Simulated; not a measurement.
# YSi2Ni2: from the listed structure to its properties

The task, for YSi2Ni2: relax cell and atoms, compute bands, density of states and charges and see how the gap depends on the functional.

Program: an electronic-structure code. Level of theory: DFT PBE, scalar-relativistic, plane waves, PAW. These are calculated values, not measurements.

## 1. The system as given

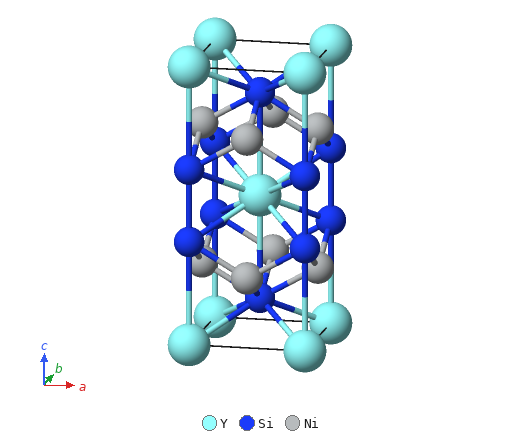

Start, viewed slightly off an axis; yttrium light teal, silicon blue, nickel light grey. Atoms on the faces are drawn again on the opposite ones. The cell drawn here is the conventional one.

Structure file:

```cif
data_structure
_symmetry_space_group_name_H-M 'I4/mmm'
_symmetry_Int_Tables_number 139
_cell_length_a 3.9590
_cell_length_b 3.9590
_cell_length_c 9.5500
_cell_angle_alpha 90.000
_cell_angle_beta 90.000
_cell_angle_gamma 90.000
_cell_volume 149.68
loop_
_atom_site_label
_atom_site_type_symbol
_atom_site_symmetry_multiplicity
_atom_site_Wyckoff_symbol
_atom_site_fract_x
_atom_site_fract_y
_atom_site_fract_z
_atom_site_occupancy
Y1 Y 2 a 0.00000 0.00000 0.00000 1
Si1 Si 4 e 0.00000 0.00000 0.37000 1
Ni1 Ni 4 d 0.00000 0.50000 0.25000 1
```

Source of the structure: the Crystallography Open Database.

## 2. Quick check of gap, pressure and forces

Contents of input.yaml:

```yaml
crystal:
  lattice:
    - [-1.9795, 1.9795, 4.775]
    - [1.9795, -1.9795, 4.775]
    - [1.9795, 1.9795, -4.775]
  atoms:
    - { symbol: "Y", position: [0.0, 0.0, 0.0] }
    - { symbol: Si, position: [0.37, 0.37, 0.0] }
    - { symbol: Si, position: [0.63, 0.63, 0.0] }
    - { symbol: Ni, position: [0.75, 0.25, 0.5], spin: 2.0 }
    - { symbol: Ni, position: [0.25, 0.75, 0.5], spin: 2.0 }
basis:
  ecutwfc: 420
kpoints:
  mp_grid: { grid: [6, 6, 6] }
hamiltonian:
  xc: pbe
scf:
  occupations: { method: gaussian, width: 0.1 }
  lower_state_search: "off"
output:
  forces: true
  stress: true
  eigenvalues: true
  populations: true
magnetization:
  spin_polarized: true
```

Started as:

```bash
$ dft run input.yaml --threads 1 --pin off --max-ram 2560MiB --backend cpu --events-out ev --progress --plain --runs-dir out
```

What it wrote, shortened:

```text
Warning: RAYON_NUM_THREADS=1 ignored (pool sized by the plan → 1); use --threads N
[...]
Pseudopotentials: kind: paw
Pseudopotential: Y, paw, valence charge 11, recommended cutoff 420 eV (normal), Y.paw
Pseudopotential: Si, paw, valence charge 4, recommended cutoff 420 eV (normal), Si.paw
Pseudopotential: Ni, paw, valence charge 18, recommended cutoff 420 eV (normal), Ni.paw
Functional definition: PBE
[...]
Crystal: 5 atoms, lattice volume = 74.842 Å³
Basis set: ecut = 420 eV, 1491 PW (Γ), exchange–correlation on 80×80×80 points (8 copies of the dense FFT grid, shifted against one another)
Bands: 36, of which v1, the nominal top of the filled ones, is band 28 counted from 1 (27 counted from 0)
Symmetry: 16 space group operations
Space group: I4/mmm (ITA 139), of the structure as read, at distance tolerance 4.2e-5 Å
[...]
WARN: the starting moments were not kept: the SCF closed with an absolute magnetisation of 1.2e-5 μB, where they sum to 4 μB in size (2 sites). That is at most 0.1 of that sum. Measured as dr2_m measures the in/out step, that magnetisation stands 6.1e-11 eV from none, at or under the [...]
E sigma→0 (E₀):  -16804.037498 eV
Entropy (-TS):   -0.013990 eV (-2.798 meV/atom)
Fermi energy:    13.361532 eV
[...]
--- Forces (eV/Å), atoms counted from 1 ---
  atom   1  Y     -0.00000000     0.00000000     0.00000000
  atom   2  Si    -0.00000000     0.00000000     0.43071473
  atom   3  Si     0.00000000     0.00000000    -0.43071473
  atom   4  Ni     0.00000000     0.00000000     0.00000000
  atom   5  Ni    -0.00000000     0.00000000     0.00000000
[...]
--- Stress (GPa, compression-positive) ---
        1.942585      -0.000000       0.000000
       -0.000000       1.942585       0.000000
        0.000000       0.000000      -0.049904
  P = ⅓ Tr σ = 1.2784 GPa (12.784 kbar)
--- Band table (eV; the first three rows and the last of 60) ---
[...]
--- Löwdin populations: 5 sites ---
  site symbol       q [e]    m [muB]
     0      Y     10.7137    -0.0000
     1     Si      4.3876    -0.0000
     2     Si      4.3876    -0.0000
     3     Ni     17.4913    -0.0000
     4     Ni     17.4913    -0.0000
  spilling = 0.009610 (of n_electrons = 55.000000)
```

Wall time 23 s (1 thread of Arm Neoverse V1, shared host); peak memory 0.45 GiB.

Per atom:

```
atom  Löwdin electrons
  Y1             10.71
 Si2              4.39
 Si3              4.39
 Ni4             17.49
 Ni5             17.49
```

The Löwdin counts miss 0.53 of the 55 electrons, which the atomic orbitals do not span, so they are no charges.

The probe gives pressure 1.3 GPa, largest force 0.43 eV/Å, gap on this mesh none (metal). By this gap the next run takes a mesh of 12×12×12.

## 3. The relaxation

Contents of input.yaml:

```yaml
crystal:
  lattice:
    - [-1.9795, 1.9795, 4.775]
    - [1.9795, -1.9795, 4.775]
    - [1.9795, 1.9795, -4.775]
  atoms:
    - { symbol: "Y", position: [0.0, 0.0, 0.0] }
    - { symbol: Si, position: [0.37, 0.37, 0.0] }
    - { symbol: Si, position: [0.63, 0.63, 0.0] }
    - { symbol: Ni, position: [0.75, 0.25, 0.5] }
    - { symbol: Ni, position: [0.25, 0.75, 0.5] }
basis:
  ecutwfc: 420
kpoints:
  mp_grid: { grid: [12, 12, 12] }
hamiltonian:
  xc: pbe
scf:
  occupations: { method: gaussian, width: 0.1 }
output:
  forces: true
  stress: true
  eigenvalues: true
relax:
  adjacent_minimum: "off"
  f_tol: 0.005
  max_steps: 80
  cell: { stress_tol: 0.05 }
```

Started as:

```bash
$ dft run input.yaml --threads 1 --pin off --max-ram 2560MiB --backend cpu --events-out ev --progress --plain --runs-dir out
```

What it wrote:

```text
Warning: RAYON_NUM_THREADS=1 ignored (pool sized by the plan → 1); use --threads N
Engine: dft, aarch64-unknown-linux-gnu
Pseudopotentials: kind: paw
Pseudopotential: Y, paw, valence charge 11, recommended cutoff 420 eV (normal), Y.paw
Pseudopotential: Si, paw, valence charge 4, recommended cutoff 420 eV (normal), Si.paw
Pseudopotential: Ni, paw, valence charge 18, recommended cutoff 420 eV (normal), Ni.paw
Functional definition: PBE
  parameter kappa = 0.804
  parameter beta = 0.06672455060314922
  exchange = pbe_x(kappa = kappa, mu = beta*pi^2/3)
  correlation = pbe_c(beta = beta)
Crystal: 5 atoms, lattice volume = 74.842 Å³
Basis set: ecut = 420 eV, 1491 PW (Γ), exchange–correlation on 80×80×80 points (8 copies of the dense FFT grid, shifted against one another)
Bands: 33, of which v1, the nominal top of the filled ones, is band 28 counted from 1 (27 counted from 0)
Symmetry: 16 space group operations
Space group: I4/mmm (ITA 139), of the structure as read, at distance tolerance 4.2e-5 Å
k-points: 163 of 1728
Non-local potential: Y, projectors of the file, l = 0: 3, l = 1: 2, l = 2: 2, l = 3: 1
Non-local potential: Si, projectors of the file, l = 0: 2, l = 1: 2, l = 2: 2
Non-local potential: Ni, projectors of the file, l = 0: 3, l = 1: 2, l = 2: 3, l = 3: 1
PAW form: soft (Blöchl's): semilocal exchange-correlation on the pseudo side does not see the compensation charge
PAW one-centre angular grid: Y, 590 points (default); XC on 64 Gauss nodes
PAW one-centre angular grid: Si, 110 points (default); XC on 64 Gauss nodes
PAW one-centre angular grid: Ni, 590 points (default); XC on 64 Gauss nodes
Initial density: superposition of atomic densities (neutral atoms: chi_scale 0, normalization atom), corrected by the library's trained network
Initial wavefunctions: pseudopotential atomic-orbital guess
Functional: x = pbe(κ = 0.804, μ = 0.2195149727645171), c = pbe(β = 0.06672455060314922)
SCF iter   1: F=—  HF=-16804.039958 eV  |F-HF|=—  |Δ(HF+E_count)|=         —  Δρ=4.45e-3  dr2=1.36e-2  ethr=1.77e-3  ⟨swp⟩=5.4  Hψ=21133  notcnv=0
preconditioner: auto → Kerker (q_TF=auto, 2.592 Å⁻¹)  [metal: Δε(μ)=0.011 eV  Ē_g=9.136 eV  σ=0.100 eV  W_gap=0.06  n_scr=22 (ndim 8)  ℏωp=26.1 eV  f_vac=0.000  D(μ)=3.27/eV (n_scr^D=32)]
SCF iter   2: F=—  HF=-16804.039591 eV  |F-HF|=—  |Δ(HF+E_count)|=   3.68e-4  Δρ=1.14e-3  dr2=1.49e-3  ethr=2.47e-5  ⟨swp⟩=2.1  Hψ=9079  notcnv=0
SCF iter   3: F=—  HF=-16804.039398 eV  |F-HF|=—  |Δ(HF+E_count)|=   1.93e-4  Δρ=6.86e-4  dr2=5.53e-4  ethr=2.71e-6  ⟨swp⟩=2.4  Hψ=8074  notcnv=0
SCF iter   4: F=—  HF=-16804.039332 eV  |F-HF|=—  |Δ(HF+E_count)|=   6.60e-5  Δρ=1.51e-4  dr2=2.08e-5  ethr=1.01e-6  ⟨swp⟩=2.1  Hψ=6427  notcnv=0
SCF iter   5: F=—  HF=-16804.039333 eV  |F-HF|=—  |Δ(HF+E_count)|=   1.22e-6  Δρ=7.05e-5  dr2=3.63e-6  ethr=3.79e-8  ⟨swp⟩=2.1  Hψ=8139  notcnv=0
SCF iter   6: F=—  HF=-16804.039333 eV  |F-HF|=—  |Δ(HF+E_count)|=   2.08e-7  Δρ=1.84e-5  dr2=1.89e-7  ethr=6.61e-9  ⟨swp⟩=2.0  Hψ=6829  notcnv=0
SCF iter   7: F=-16804.039332 eV  HF=-16804.039332 eV  |F-HF|=9.06e-9  |Δ(HF+E_count)|=   2.57e-8  Δρ=3.48e-6  dr2=9.32e-9  ethr=1.82e-10  ⟨swp⟩=6.5  Hψ=22333  notcnv=0
SCF 1 converged in 7 iterations: F = -16804.039332 eV  dr2 = 9.32e-9
relax step   1: F+E_penalty+E_count = -16804.03933248 eV  Δ(F+E_penalty+E_count) = +0.000e0 eV  max|allowed force component| = 4.392e-1 eV/Å  Δτ_max = 0.0000 Å  P = +1.292 GPa  Ω = 74.842 Å³  (7 SCF iters, dr2 threshold 1.00e-7 eV, accepted)
Crystal: 5 atoms, lattice volume = 75.026 Å³
Basis set: ecut = 420 eV, 1475 PW (Γ), exchange–correlation on 80×80×80 points (8 copies of the dense FFT grid, shifted against one another)
Initial density: handed on by an earlier stage of this run
Initial wavefunctions: those handed on with the density
iter 1 solved again at ethr=1.61e-6 eV; its pass at ethr=3.10e-3 eV (dr2=8.84e-4 eV) is discarded
SCF iter   1: F=—  HF=-16804.049977 eV  |F-HF|=—  |Δ(HF+E_count)|=         —  Δρ=9.73e-4  dr2=9.81e-4  ethr=1.61e-6  ⟨swp⟩=2.0  Hψ=25486  notcnv=0
preconditioner: auto → Kerker (q_TF=auto, 2.591 Å⁻¹)  [metal: Δε(μ)=0.009 eV  Ē_g=9.090 eV  σ=0.100 eV  W_gap=0.05  n_scr=22 (ndim 8)  ℏωp=26.1 eV  f_vac=0.000  D(μ)=3.37/eV (n_scr^D=32)]
SCF iter   2: F=—  HF=-16804.049787 eV  |F-HF|=—  |Δ(HF+E_count)|=   1.90e-4  Δρ=4.79e-4  dr2=4.05e-4  ethr=1.61e-6  ⟨swp⟩=1.6  Hψ=6427  notcnv=0
SCF iter   3: F=—  HF=-16804.049674 eV  |F-HF|=—  |Δ(HF+E_count)|=   1.12e-4  Δρ=2.44e-4  dr2=3.98e-5  ethr=7.36e-7  ⟨swp⟩=2.0  Hψ=7597  notcnv=0
SCF iter   4: F=—  HF=-16804.049661 eV  |F-HF|=—  |Δ(HF+E_count)|=   1.32e-5  Δρ=6.20e-5  dr2=3.61e-6  ethr=7.24e-8  ⟨swp⟩=2.0  Hψ=7797  notcnv=0
iter 5 did not close the SCF: its close was put off for the readings that it lacked (scf_convergence_deferred on its scf_iter line)
SCF iter   5: F=-16804.049661 eV  HF=-16804.049661 eV  |F-HF|=7.12e-8  |Δ(HF+E_count)|=   3.98e-7  Δρ=9.44e-6  dr2=6.34e-8  ethr=6.56e-9  ⟨swp⟩=1.9  Hψ=6501  notcnv=0
SCF iter   6: F=-16804.049661 eV  HF=-16804.049661 eV  |F-HF|=1.33e-8  |Δ(HF+E_count)|=   1.06e-8  Δρ=4.41e-6  dr2=1.20e-8  ethr=1.15e-10  ⟨swp⟩=2.1  Hψ=18655  notcnv=0
SCF 2 converged in 6 iterations: F = -16804.049661 eV  dr2 = 1.20e-8
relax step   2: F+E_penalty+E_count = -16804.04966060 eV  Δ(F+E_penalty+E_count) = -1.033e-2 eV  max|allowed force component| = 2.475e-1 eV/Å  Δτ_max = 0.0116 Å  P = +0.694 GPa  Ω = 75.026 Å³  energy of the carried Pulay correction = -3.747e-5 eV  (6 SCF iters, dr2 threshold 5.00e-7 eV, accepted)
Crystal: 5 atoms, lattice volume = 75.236 Å³
iter 1 solved again at ethr=5.24e-6 eV; its pass at ethr=3.10e-3 eV (dr2=2.88e-3 eV) is discarded
SCF iter   1: F=—  HF=-16804.054882 eV  |F-HF|=—  |Δ(HF+E_count)|=         —  Δρ=1.22e-3  dr2=2.97e-3  ethr=5.24e-6  ⟨swp⟩=2.0  Hψ=22220  notcnv=0
preconditioner: auto → Kerker (q_TF=auto, 2.589 Å⁻¹)  [metal: Δε(μ)=0.009 eV  Ē_g=9.059 eV  σ=0.100 eV  W_gap=0.05  n_scr=22 (ndim 8)  ℏωp=26.0 eV  f_vac=0.000  D(μ)=3.46/eV (n_scr^D=32)]
SCF iter   2: F=—  HF=-16804.054445 eV  |F-HF|=—  |Δ(HF+E_count)|=   4.37e-4  Δρ=7.77e-4  dr2=1.36e-3  ethr=5.24e-6  ⟨swp⟩=1.0  Hψ=5379  notcnv=0
SCF iter   3: F=—  HF=-16804.054121 eV  |F-HF|=—  |Δ(HF+E_count)|=   3.24e-4  Δρ=1.13e-4  dr2=5.94e-6  ethr=2.48e-6  ⟨swp⟩=2.0  Hψ=7740  notcnv=0
SCF iter   4: F=—  HF=-16804.054120 eV  |F-HF|=—  |Δ(HF+E_count)|=   1.08e-6  Δρ=5.55e-5  dr2=2.67e-6  ethr=1.08e-8  ⟨swp⟩=2.0  Hψ=8087  notcnv=0
iter 5 did not close the SCF: its close was put off for the readings that it lacked (scf_convergence_deferred on its scf_iter line)
SCF iter   5: F=-16804.054119 eV  HF=-16804.054120 eV  |F-HF|=2.69e-7  |Δ(HF+E_count)|=   3.30e-7  Δρ=2.43e-5  dr2=3.36e-7  ethr=4.85e-9  ⟨swp⟩=2.0  Hψ=6821  notcnv=0
SCF iter   6: F=-16804.054120 eV  HF=-16804.054120 eV  |F-HF|=3.58e-9  |Δ(HF+E_count)|=   5.69e-8  Δρ=3.42e-6  dr2=1.10e-8  ethr=6.11e-10  ⟨swp⟩=3.1  Hψ=20066  notcnv=0
SCF 3 converged in 6 iterations: F = -16804.054120 eV  dr2 = 1.10e-8
relax step   3: F+E_penalty+E_count = -16804.05411952 eV  Δ(F+E_penalty+E_count) = -4.459e-3 eV  max|allowed force component| = 8.744e-3 eV/Å  Δτ_max = 0.0167 Å  P = +0.022 GPa  Ω = 75.236 Å³  energy of the carried Pulay correction = -7.987e-5 eV  (6 SCF iters, dr2 threshold 5.00e-7 eV, accepted)
[... 12 lines left out ...]
relax step   4: F+E_penalty+E_count = -16804.05413064 eV  Δ(F+E_penalty+E_count) = -1.112e-5 eV  max|allowed force component| = 2.174e-3 eV/Å  Δτ_max = 0.0004 Å  P = -0.038 GPa  Ω = 75.272 Å³  energy of the carried Pulay correction = -8.708e-5 eV  (6 SCF iters, dr2 threshold 2.92e-8 eV, accepted)
[... 17 lines left out ...]
relax step   5: F+E_penalty+E_count = -16804.05421864 eV  Δ(F+E_penalty+E_count) = -8.800e-5 eV  max|allowed force component| = 2.136e-3 eV/Å  Δτ_max = 0.0000 Å  P = -0.039 GPa  Ω = 75.272 Å³  stress off target by 5.12e-2 GPa  SCF on the basis re-selected at this cell (its energy is not comparable with the rows above)  (8 SCF iters)
[... 13 lines left out ...]
relax step   6: F+E_penalty+E_count = -16804.05422632 eV  Δ(F+E_penalty+E_count) = -7.684e-6 eV  max|allowed force component| = 1.690e-5 eV/Å  Δτ_max = 0.0002 Å  P = +0.001 GPa  Ω = 75.249 Å³  energy of the carried Pulay correction = +4.367e-6 eV  (6 SCF iters, dr2 threshold 6.55e-9 eV, accepted)
iter 1 solved again at ethr=4.61e-7 eV; its pass at ethr=3.10e-3 eV (dr2=2.54e-4 eV) is discarded
SCF iter   1: F=—  HF=-16804.054223 eV  |F-HF|=—  |Δ(HF+E_count)|=         —  Δρ=8.26e-7  dr2=2.60e-10  ethr=4.61e-7  ⟨swp⟩=3.0  Hψ=33888  notcnv=0
eigensolver tolerance schedule: the retry pair's looser diagonalisation over-reported the residual by 975649.53 of it (diagonalisation noise at an unbounded share of the residual, at the tolerance the schedule requests for it); recorded, not acted on — ethr = c·dr2/N_el stays at c = 1.0e-1
preconditioner: auto → Kerker (q_TF=auto, 2.589 Å⁻¹)  [metal: Δε(μ)=0.012 eV  Ē_g=9.065 eV  σ=0.100 eV  W_gap=0.06  n_scr=22 (ndim 8)  ℏωp=26.0 eV  f_vac=0.000  D(μ)=3.45/eV (n_scr^D=32)]
SCF iter   2: F=—  HF=-16804.054222 eV  |F-HF|=—  |Δ(HF+E_count)|=   1.22e-6  Δρ=4.11e-7  dr2=7.72e-11  ethr=1.00e-12  ⟨swp⟩=4.0  Hψ=17184  notcnv=0
iter 3 did not close the SCF: its close was put off for the readings that it lacked (scf_convergence_deferred on its scf_iter line)
SCF iter   3: F=-16804.054222 eV  HF=-16804.054222 eV  |F-HF|=1.09e-11  |Δ(HF+E_count)|=  3.64e-12  Δρ=2.86e-7  dr2=4.13e-11  ethr=1.00e-12  ⟨swp⟩=1.0  Hψ=5379  notcnv=0
iter 4 did not close the SCF: its close was put off for the readings that it lacked (scf_convergence_deferred on its scf_iter line)
SCF iter   4: F=-16804.054222 eV  HF=-16804.054222 eV  |F-HF|=3.64e-12  |Δ(HF+E_count)|=  3.64e-12  Δρ=4.54e-8  dr2=1.38e-12  ethr=1.00e-12  ⟨swp⟩=1.0  Hψ=5379  notcnv=0
iter 5 did not close the SCF: its close was put off for the readings that it lacked (scf_convergence_deferred on its scf_iter line)
SCF iter   5: F=-16804.054222 eV  HF=-16804.054222 eV  |F-HF|=7.28e-12  |Δ(HF+E_count)|=    0.00e0  Δρ=3.27e-8  dr2=6.66e-13  ethr=1.00e-12  ⟨swp⟩=1.0  Hψ=5379  notcnv=0
iter 6 did not close the SCF: its close was put off for the readings that it lacked (scf_convergence_deferred on its scf_iter line)
SCF iter   6: F=-16804.054222 eV  HF=-16804.054222 eV  |F-HF|=3.64e-12  |Δ(HF+E_count)|=  3.64e-12  Δρ=1.39e-8  dr2=9.42e-14  ethr=1.00e-12  ⟨swp⟩=1.0  Hψ=5379  notcnv=0
SCF iter   7: F=-16804.054222 eV  HF=-16804.054222 eV  |F-HF|=3.64e-12  |Δ(HF+E_count)|=  3.64e-12  Δρ=3.35e-9  dr2=5.34e-15  ethr=1.00e-12  ⟨swp⟩=1.3  Hψ=11811  notcnv=0
SCF 7 converged in 7 iterations: F = -16804.054222 eV  dr2 = 5.34e-15
relax step   7: F+E_penalty+E_count = -16804.05422153 eV  Δ(F+E_penalty+E_count) = +4.786e-6 eV  max|allowed force component| = 1.842e-5 eV/Å  Δτ_max = 0.0000 Å  P = +0.001 GPa  Ω = 75.249 Å³  stress off target by 7.85e-4 GPa  SCF on the basis re-selected at this cell (its energy is not comparable with the rows above)  (7 SCF iters)
basis re-selected at this cell: Δ(F+E_penalty+E_count) = +4.786e-6 eV, ΔP = +0.000 GPa vs the last step (what re-selecting the basis moved, of the pressure what is left beyond the Pulay correction that the steps carried, after the strain that the cell walked since its last selection, with what the two solves' SCF thresholds leave and, on support functions, any second-order correction that the steps lacked; it is no measure of the basis error at this ecutwfc). This SCF's stress stands 7.85e-4 GPa from its target on what of the cell is left free (relax.cell.stress_tol is 5.00e-2 GPa) and its largest allowed force component is 1.84e-5 eV/Å (relax.f_tol is 5.00e-3 eV/Å): within both
SCF converged after 7 iterations
Free energy (F): -16804.054222 eV
Harris-Foulkes:  -16804.054222 eV  (|F-HF|=3.64e-12)
Internal energy: -16804.036977 eV  (E = F + TS)
E sigma→0 (E₀):  -16804.045599 eV
Entropy (-TS):   -0.017245 eV (-3.449 meV/atom)
Fermi energy:    13.247303 eV
--- Per-component energies (eV) ---
  E_band       = -764.953782
  E_kinetic    = 960.350727
  E_local      = -10224.978473  (includes V_loc(G=0)·N_el)
  E_nonlocal   = 1371.311658
  E_hartree    = 4379.456766
  E_xc         = -458.205788
  E_vxc        = -517.892960  (∫ρ·V_xc dr)
  E_paw        = -7112.234484  (= ΣΔE_a)
  E_vpaw       = -1112.659278  (= ΣTr[D̂ρ^β])
  E_aug_tail   = 0.001006  (compensation charges beyond the density's cutoff)
  E_ewald      = -5719.738389
  E_smearing   = -0.017245  (= −TS)
  E_closure    = 0.000000  (closes the sum)
  Σ components = -16804.054222   (vs F -16804.054222, Δ=0.00e0)
--- Forces (eV/Å), atoms counted from 1 ---
  atom   1  Y      0.00000000     0.00000000    -0.00000000
  atom   2  Si     0.00000000     0.00000000    -0.00001842
  atom   3  Si     0.00000000    -0.00000000     0.00001842
  atom   4  Ni    -0.00000000     0.00000000     0.00000000
  atom   5  Ni     0.00000000    -0.00000000     0.00000000
  max |Σ_I F_I| component: 2.08e-17 eV/Å
--- Stress (GPa, compression-positive) ---
        0.000785       0.000000       0.000000
        0.000000       0.000785       0.000000
        0.000000      -0.000000       0.000014
  P = ⅓ Tr σ = 0.0005 GPa (0.005 kbar)
--- Band table (eV; the first three rows and the last of 163) ---
  k-point 0: bands = ["-90.0253", "-90.0212", "-50.4398", "-50.4398", "-50.4326", "-50.4272", "-50.4118", "-50.4118", "-28.8225", "-8.8874", "-8.8245", "-8.8245", "2.2851", "6.7328", "7.6408", "9.9229", "9.9229", "10.2485", "10.7246", "10.9993", "10.9993", "11.4946", "11.7330", "11.8515", "12.0162", "12.0162", "12.4514", "12.7875", "15.0528", "15.0528", "16.2599", "16.7694", "17.7302"]
  k-point 1: bands = ["-90.0252", "-90.0214", "-50.4400", "-50.4377", "-50.4324", "-50.4274", "-50.4139", "-50.4117", "-28.8216", "-8.8854", "-8.8355", "-8.8326", "2.4156", "6.6973", "7.7458", "9.7345", "9.9416", "10.3194", "10.6123", "10.6936", "11.2244", "11.4565", "11.7234", "11.7948", "11.8062", "11.9866", "12.6453", "12.6873", "14.2732", "15.3844", "16.7334", "17.2797", "17.4220"]
  k-point 2: bands = ["-90.0248", "-90.0217", "-50.4405", "-50.4322", "-50.4319", "-50.4279", "-50.4196", "-50.4112", "-28.8191", "-8.8799", "-8.8635", "-8.8547", "2.7810", "6.6206", "7.9806", "9.3678", "9.9413", "9.9991", "10.4317", "10.5465", "11.4126", "11.5227", "11.6416", "11.6448", "11.6563", "11.9009", "12.5039", "12.7853", "13.4950", "16.1873", "17.0001", "17.0862", "18.0206"]
  k-point 162: bands = ["-90.0253", "-90.0212", "-50.4398", "-50.4398", "-50.4326", "-50.4272", "-50.4118", "-50.4118", "-28.8221", "-8.9093", "-8.8247", "-8.8247", "3.7852", "3.8206", "8.7770", "9.9089", "9.9089", "10.2941", "10.6393", "10.6876", "10.7274", "10.7274", "11.8688", "12.3790", "12.3790", "12.4513", "13.6401", "13.7239", "16.0911", "16.1856", "16.1856", "16.7500", "17.2949"]
--- Relaxed structure (5 steps of the walk, 5 accepted, 2 SCFs on fresh bases) ---
  F+E_penalty+E_count = -16804.05422153 eV   max|allowed force component| = 1.842e-5 eV/Å   (the final SCF, on the basis selected at the relaxed cell)
  cell:  # Å, volume = 75.2490 Å³
    - [-1.9849713127096842, 1.9849713127096842, 4.774546131848953]
    - [1.9849713127096842, -1.9849713127096842, 4.774546131848953]
    - [1.9849713127096842, 1.9849713127096842, -4.774546131848953]
  atoms:
    - { symbol: Y, position: [-3.973515815391902e-20, -3.9735158153918926e-20, 7.266627568649746e-35] }
    - { symbol: Si, position: [0.3729512311267849, 0.3729512311267849, -8.66740420500171e-35] }
    - { symbol: Si, position: [0.6270487688732151, 0.6270487688732151, -3.780145401099114e-35] }
    - { symbol: Ni, position: [0.7500000000000001, 0.24999999999999997, 0.5000000000000001] }
    - { symbol: Ni, position: [0.24999999999999997, 0.7500000000000001, 0.5000000000000001] }
```

Run time: 3.6 min. Hardware: 1 thread of Arm Neoverse V1, shared host; peak memory 0.6 GiB.

The steps of the relaxation:

```
step  energy from step 1 (eV/cell)  largest force component (eV/Å)  pressure (GPa)  volume (Å³)
   1                        0.0000                          0.4392            1.29        74.84
   2                       -0.0103                          0.2475            0.69        75.03
   3                       -0.0148                          0.0087            0.02        75.24
   4                       -0.0148                          0.0022           -0.04        75.27
   5                       -0.0149                          0.0021           -0.04        75.27
   6                       -0.0149                          0.0000            0.00        75.25
   7                       -0.0149                          0.0000            0.00        75.25
```

Step 1 is the start. Steps 5, 7 each repeat the geometry before them on a plane-wave basis chosen anew, so the energy can jump there without any move.

Lengths and angles in the start's conventional setting:

|  | before | after | change |
| --- | --- | --- | --- |
| a (Å) | 3.959 | 3.970 | +0.3 % |
| b (Å) | 3.959 | 3.970 | +0.3 % |
| c (Å) | 9.550 | 9.549 | 0.0 % |
| volume (Å³/atom) | 14.97 | 15.05 | +0.5 % |
| shortest distance (Å) | 2.287 | 2.306 | +0.8 % |
| space group (0.01 Å) | I4/mmm | I4/mmm | same |

The run keeps the 16 symmetry operations of the start, so it could not have lowered the symmetry.

(Part 1 of 4 ends here.)
